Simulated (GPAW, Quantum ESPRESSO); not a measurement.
The O K edge of atom 3 in Bi2O3 (P-3m1), with 6 Bi at 2.65 Å (octahedral, site symmetry -3m), was computed in 2 ways: full core hole (charged cell) and no core hole. Program and functional: Quantum ESPRESSO XSpectra, LDA, without spin-orbit coupling, Lorentzian half width 0.3 eV up to 4 eV, rising linearly to 2.5 eV at 25 eV; cells of 5 and 15 atoms (the run without a hole in the smaller).

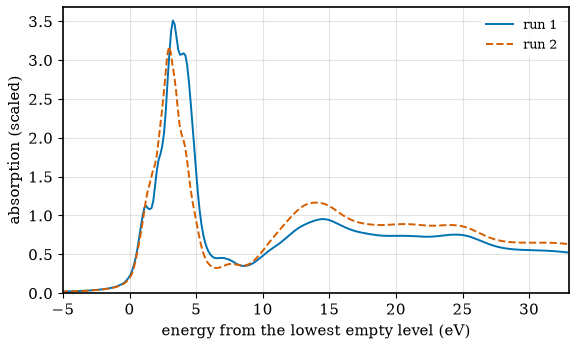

Each run is counted from its own lowest empty level or Fermi level and scaled to a mean of 1 over its first 20 eV. (XSpectra's own axis starts at xe0, in the gap; it has been shifted.)

Q: Which run is which?

Run 1: no core hole (area from −2 to 6 eV 10.7, main maxima 3.3 eV (3.51) and 14.5 eV (0.95)). Run 2: full core hole (charged cell) (area from −2 to 6 eV 9.2, main maxima 3.0 eV (3.17) and 14.0 eV (1.17)). With each curve scaled to its own mean, the area from −2 to 6 eV with the hole is 9.2 against 10.7, and the centre of weight from −1 to 20 eV moves by +0.8 eV (first and strongest maxima below 20 eV: 3.3 eV (3.51) and 14.5 eV (0.95) without the hole, 3.0 eV (3.17) and 14.0 eV (1.17) with it): the weight at the onset falls, probably as the absorber's own filled states drop away from the neighbours' empty ones and mix less with them.

Measured cost of this study's runs, whether or not they are used above (LDA, Bi2O3, cutoff 50 Ry), on shared hosts:

| program | run | atoms | k-mesh | core hole | hardware | wall time |
| --- | --- | --- | --- | --- | --- | --- |
| Quantum ESPRESSO's pw.x | SCF | 5 | 8×8×5 | – | 4 MPI ranks of Arm Neoverse V2 | 25 s |
| Quantum ESPRESSO's xspectra.x | a stored spectrum broadened anew | 5 | 7×7×4 | – | 1 thread of Arm Neoverse V2 | 4.4 s |
| Quantum ESPRESSO's pw.x | SCF | 15 | 4×4×4 | FCH | 4 MPI ranks of Arm Neoverse V2 | 2 min |
| Quantum ESPRESSO's xspectra.x | a stored spectrum broadened anew | 15 | 4×4×4 | FCH | 1 thread of Arm Neoverse V2 | 2.2 s |

Each time is that of one step. Some steps read the files of earlier runs, which need not all be listed here.

[Hosts, paths, dates, database ids (printed as entryN), source tags and the programs' standing remarks are cut or masked in the printed files.]

[Lists of maxima count a maximum above −3 eV only where it reaches 4 % of the highest in the window and stands out from its surroundings by 2 % of it (1.5 % where it reaches 55 %); shoulders and weaker maxima are passed over, and of the rest the first, up to two pre-edge ones and the few strongest are named.]

[This study's Quantum ESPRESSO runs used version 7.5.]
